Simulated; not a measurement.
## Single-point calculation of CdBr2

System: CdBr2 (6 atoms in the cell).
Method: DFT, PBE, dispersion d3bj, plane waves, PAW, no spin polarisation.

The structure derives from a Materials Project entry. Figures and captions count atoms from 1; the log counts them from 0 in places.

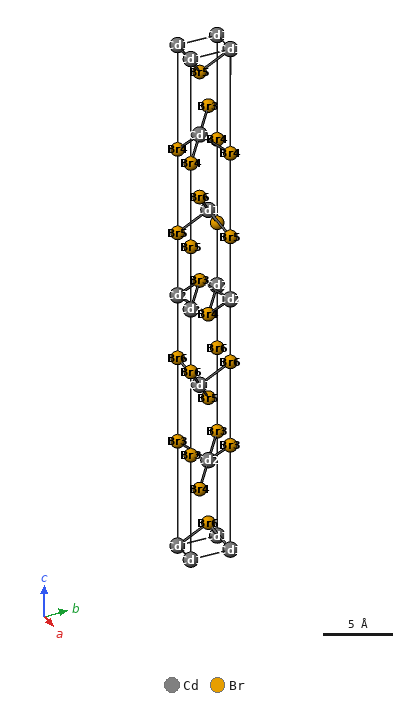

Figure 1. The structure (ball-and-stick view of the cell 3 times as large as that of the calculation, set on its symmetry axes, seen slightly off an axis; atoms are numbered from 1 in the order of the input). Near neighbours in the crystal (not all of them lie inside the picture): Cd has 6 Br at 2.80 Å; Br has 3 Cd at 2.80 Å.

### The input
```yaml
crystal:
  lattice:
    - [1.9993699972, 1.1543368061, 12.5761663232]
    - [-1.9993699972, 1.1543368061, 12.5761663232]
    - [0.0, -2.3086736122, 12.5761663232]
  atoms:
    - { symbol: Cd, position: [0.0, 0.0, 0.0] }
    - { symbol: Cd, position: [0.5, 0.5, 0.5] }
    - { symbol: Br, position: [0.2084431169, 0.2084431169, 0.2084431169] }
    - { symbol: Br, position: [0.7915568831, 0.7915568831, 0.7915568831] }
    - { symbol: Br, position: [0.6248991597, 0.6248991597, 0.6248991597] }
    - { symbol: Br, position: [0.3751008403, 0.3751008403, 0.3751008403] }
basis:
  ecutwfc: 420
kpoints:
  mp_grid: { grid: [6, 6, 6] }
hamiltonian:
  xc: pbe
  dispersion: d3bj
scf:
  occupations: { method: tetrahedron }
  lower_state_search: "off"
output:
  forces: true
  eigenvalues: true
  stress: true
```

Hardware: 2 threads of Arm Neoverse V1, 24 GiB of memory available, shared host.

Run as:
```bash
dft run input.yaml --threads 2 --pin off --max-ram 5120MiB --backend cpu --events-out ev --progress --plain --runs-dir out
```

### What the program printed
```
Warning: output.forces, output.stress, relax.cell or npt_langevin: where a Kohn–Sham band that disperses or a degenerate level is filled in part under the method tetrahedron, the forces or the stress that this run publishes need not agree with its energy (scf.occupations.method in the input reference, under Limitations); prefer a smearing scheme for the forces or the stress
basis.fft_grid_basis auto: the FFT boxes are laid along the combinations [[1, 0, -1], [0, 1, -1], [0, 0, 1]] of the cell's own vectors, 3.999, 3.999 and 12.786 Å long. The dense box has 27×27×90 points. Along the cell's own vectors, as sized, it would have 90×90×90, 11.11 times as many. Of the 12 symmetry operations that the crystal satisfies within crystal.symmetry.tolerance (time reversal apart; of a slab, those that keep its plane) the dense box along the cell's own vectors carries 12, and the one as laid loses 8 of those. basis.fft_grid_basis: typed keeps the cell's own vectors: state it where this run's energies or levels are differenced outside the engine with another run's, or held beside a run that keeps those vectors.
band count auto-derived: 42 (N_el = 68.0; filled up to band 34; 41 by the electrons, moments and atoms)
Engine: dft, aarch64-unknown-linux-gnu
Pseudopotentials: kind: paw
Pseudopotential: Cd, paw, valence charge 20, recommended cutoff 420 eV (normal), Cd.paw
Pseudopotential: Br, paw, valence charge 7, recommended cutoff 420 eV (normal), Br.paw
Functional definition: PBE
  parameter kappa = 0.804
  parameter beta = 0.06672455060314922
  exchange = pbe_x(kappa = kappa, mu = beta*pi^2/3)
  correlation = pbe_c(beta = beta)
Crystal: 6 atoms, lattice volume = 174.151 Å³
Basis set: ecut = 420 eV, 3445 PW (Γ), FFT grids on a1−a3, a2−a3, a3, exchange–correlation on 54×54×180 points (8 copies of the dense FFT grid, shifted against one another)
Bands: 42, of which v1, the nominal top of the filled ones, is band 34 counted from 1 (33 counted from 0)
Symmetry: 12 space group operations
Space group: R-3m (ITA 166), of the structure as read, at distance tolerance 5.6e-5 Å
k-points: 32 of 216
Non-local potential: Cd, projectors of the file, l = 0: 3, l = 1: 2, l = 2: 2, l = 3: 1
Non-local potential: Br, projectors of the file, l = 0: 2, l = 1: 2, l = 2: 2
PAW form: soft (Blöchl's): semilocal exchange-correlation on the pseudo side does not see the compensation charge
PAW one-centre angular grid: Cd, 590 points (default); XC on 64 Gauss nodes
PAW one-centre angular grid: Br, 110 points (default); XC on 64 Gauss nodes
Initial density: superposition of atomic densities (neutral atoms: chi_scale 0, normalization atom), corrected by the library's trained network
Initial wavefunctions: pseudopotential atomic-orbital guess
Functional: x = pbe(κ = 0.804, μ = 0.2195149727645171), c = pbe(β = 0.06672455060314922)
SCF iter   1: F=—  HF=-27648.493235 eV  |F-HF|=—  |Δ(HF+E_count)|=         —  Δρ=7.44e-4  dr2=3.07e-3  ethr=1.77e-3  ⟨swp⟩=8.7  Hψ=6287  notcnv=0
preconditioner: auto → Resta (q_TF=auto, 2.333 Å⁻¹)  ε∞=3.9  [insulator: Δε(μ)=2.811 eV  Ē_g=12.003 eV  n_scr=44 (ndim 8)  ℏωp=20.3 eV  f_vac=0.087  ε∞_Penn≈3.9]
SCF iter   2: F=—  HF=-27648.496652 eV  |F-HF|=—  |Δ(HF+E_count)|=   3.42e-3  Δρ=4.80e-4  dr2=7.80e-4  ethr=4.51e-6  ⟨swp⟩=3.2  Hψ=3455  notcnv=0  defer=116
SCF iter   3: F=—  HF=-27648.496553 eV  |F-HF|=—  |Δ(HF+E_count)|=   9.90e-5  Δρ=3.00e-4  dr2=2.63e-4  ethr=1.15e-6  ⟨swp⟩=2.2  Hψ=1511  notcnv=0  defer=116
SCF iter   4: F=—  HF=-27648.496550 eV  |F-HF|=—  |Δ(HF+E_count)|=   3.18e-6  Δρ=7.39e-5  dr2=1.65e-5  ethr=3.87e-7  ⟨swp⟩=3.1  Hψ=2180  notcnv=0  defer=116
SCF iter   5: F=—  HF=-27648.496612 eV  |F-HF|=—  |Δ(HF+E_count)|=   6.17e-5  Δρ=4.50e-5  dr2=1.02e-5  ethr=2.43e-8  ⟨swp⟩=2.0  Hψ=2058  notcnv=0  defer=116
SCF iter   6: F=—  HF=-27648.496609 eV  |F-HF|=—  |Δ(HF+E_count)|=   2.09e-6  Δρ=1.87e-5  dr2=1.82e-6  ethr=1.50e-8  ⟨swp⟩=2.1  Hψ=1686  notcnv=0  defer=116
SCF iter   7: F=-27648.496609 eV  HF=-27648.496609 eV  |F-HF|=1.75e-8  |Δ(HF+E_count)|=   3.84e-7  Δρ=3.87e-6  dr2=4.97e-8  ethr=1.47e-10  ⟨swp⟩=6.5  Hψ=6710  notcnv=0
SCF 1 converged in 7 iterations: F = -27648.496609 eV  dr2 = 4.97e-8
  greatest PAW one-centre occupation: 1.000 electrons in one spin orbital (limit 2), on the Cd atom at site 0 (counted from 0), in its partial waves of l = 0
SCF converged after 7 iterations
Stability not checked: this state was not tested for a lower state beside it, because cold or Methfessel-Paxton smearing, or corrected tetrahedra, fill the levels in a way that the test cannot read (fill_not_monotonic; see scf.lower_state_search)
Free energy (F): -27648.496609 eV
Harris-Foulkes:  -27648.496609 eV  (|F-HF|=1.75e-8)
Internal energy: -27648.496609 eV  (E = F + TS)
E sigma→0 (E₀):  -27648.496609 eV
Fermi energy:    4.131929 eV
--- Per-component energies (eV) ---
  E_band       = -1138.849785
  E_kinetic    = 1541.912308
  E_local      = -10336.542539  (includes V_loc(G=0)·N_el)
  E_nonlocal   = 351.449202
  E_hartree    = 4645.397985
  E_xc         = -1409.019106
  E_vxc        = -854.398505  (∫ρ·V_xc dr)
  E_paw        = -17156.674518  (= ΣΔE_a)
  E_vpaw       = -1132.068133  (= ΣTr[D̂ρ^β])
  E_aug_tail   = 0.000028  (compensation charges beyond the density's cutoff)
  E_ewald      = -5283.370384
  E_disp       = -1.649587  (pairwise vdW)
  E_smearing   = -0.000000  (= −TS)
  E_closure    = 0.000000  (closes the sum)
  Σ components = -27648.496609   (vs F -27648.496609, Δ=0.00e0)
--- Forces (eV/Å), atoms counted from 1 ---
  atom   1  Cd     0.00000000     0.00000000    -0.00000000
  atom   2  Cd    -0.00000000     0.00000000    -0.00000000
  atom   3  Br    -0.00000000    -0.00000000    -0.00037578
  atom   4  Br     0.00000000     0.00000000     0.00037578
  atom   5  Br    -0.00000000    -0.00000000     0.00038739
  atom   6  Br     0.00000000     0.00000000    -0.00038739
  max |Σ_I F_I| component: 1.31e-29 eV/Å
--- Stress (GPa, compression-positive) ---
       -0.008687       0.000000       0.000000
        0.000000      -0.008687       0.000000
        0.000000       0.000000       0.001952
  P = ⅓ Tr σ = -0.0051 GPa (-0.051 kbar)
--- Band table (eV; the first three rows and the last of 32) ---
  k-point 0: bands = ["-96.5782", "-96.5760", "-57.6585", "-57.6585", "-57.6565", "-57.6565", "-57.6561", "-57.6537", "-9.6194", "-9.4602", "-9.2136", "-9.0248", "-2.8063", "-2.8063", "-2.8042", "-2.8042", "-2.6781", "-2.6525", "-2.5185", "-2.5185", "-2.5164", "-2.5164", "0.7522", "1.3670", "2.7250", "3.5968", "3.5968", "3.7244", "3.7244", "3.9966", "3.9966", "4.0022", "4.1319", "4.1319", "6.9446", "8.1998", "9.5040", "9.5421", "12.1946", "12.1946", "12.3216", "12.3216"]
  k-point 1: bands = ["-96.5782", "-96.5760", "-57.6587", "-57.6586", "-57.6566", "-57.6565", "-57.6561", "-57.6537", "-9.5117", "-9.3698", "-9.1777", "-9.0161", "-2.7738", "-2.7717", "-2.7635", "-2.7464", "-2.6277", "-2.6100", "-2.5350", "-2.5328", "-2.5155", "-2.5136", "0.8474", "1.1643", "2.6808", "2.9878", "3.0763", "3.3562", "3.4546", "3.4649", "3.5018", "3.9851", "4.0818", "4.1031", "7.8589", "8.3600", "10.2948", "10.4072", "11.3814", "11.7972", "12.5234", "12.6861"]
  k-point 2: bands = ["-96.5782", "-96.5760", "-57.6591", "-57.6587", "-57.6570", "-57.6566", "-57.6561", "-57.6537", "-9.2698", "-9.1859", "-9.0975", "-9.0109", "-2.7416", "-2.7396", "-2.6923", "-2.6756", "-2.5553", "-2.5439", "-2.5007", "-2.4872", "-2.4696", "-2.4677", "0.7361", "0.8993", "1.7024", "1.9124", "2.5375", "2.9343", "2.9845", "3.0462", "3.4757", "3.9439", "4.0136", "4.0214", "8.0345", "8.2949", "10.0810", "10.6738", "12.1549", "12.2508", "12.7530", "12.8298"]
  k-point 31: bands = ["-96.5782", "-96.5760", "-57.6585", "-57.6585", "-57.6565", "-57.6565", "-57.6561", "-57.6537", "-9.5567", "-9.5567", "-9.1025", "-9.1023", "-2.8061", "-2.8061", "-2.8045", "-2.8045", "-2.6661", "-2.6640", "-2.5184", "-2.5184", "-2.5164", "-2.5164", "0.9931", "0.9969", "3.3742", "3.3833", "3.6489", "3.6489", "3.6516", "3.6516", "4.0730", "4.0730", "4.0763", "4.0763", "7.5712", "7.5881", "9.5501", "9.5584", "12.2536", "12.2536", "12.2540", "12.2540"]
```

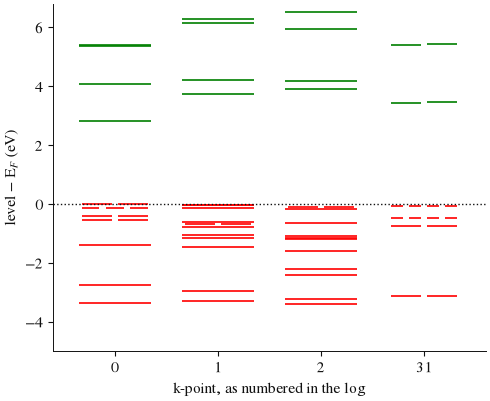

Figure 2. Kohn–Sham levels near the Fermi level (dotted) at the few k-points that the log prints; levels within 0.02 eV of each other stand side by side. Among these points the highest filled and lowest empty levels are 2.81 eV apart, which is the gap on the mesh.

### Results in brief

- outcome: converged
- space group (tolerance 0.01 Å): R-3m (166)
- electrons treated: 68
- free energy: −27648.4966 eV
- Fermi energy: 4.132 eV
- gap on the k-point mesh: 2.81 eV
- pressure: −0.01 GPa
- largest force (length of the vector): under 0.001 eV/Å
- wall time: 5.3 s (CPU time 10 s)
- peak memory: 0.5 GiB

### Remarks

Settings chosen away from the usual ones: scf.occupations.width removed; scf.occupations.method set to tetrahedron (from gaussian); scf.lower_state_search set to off.
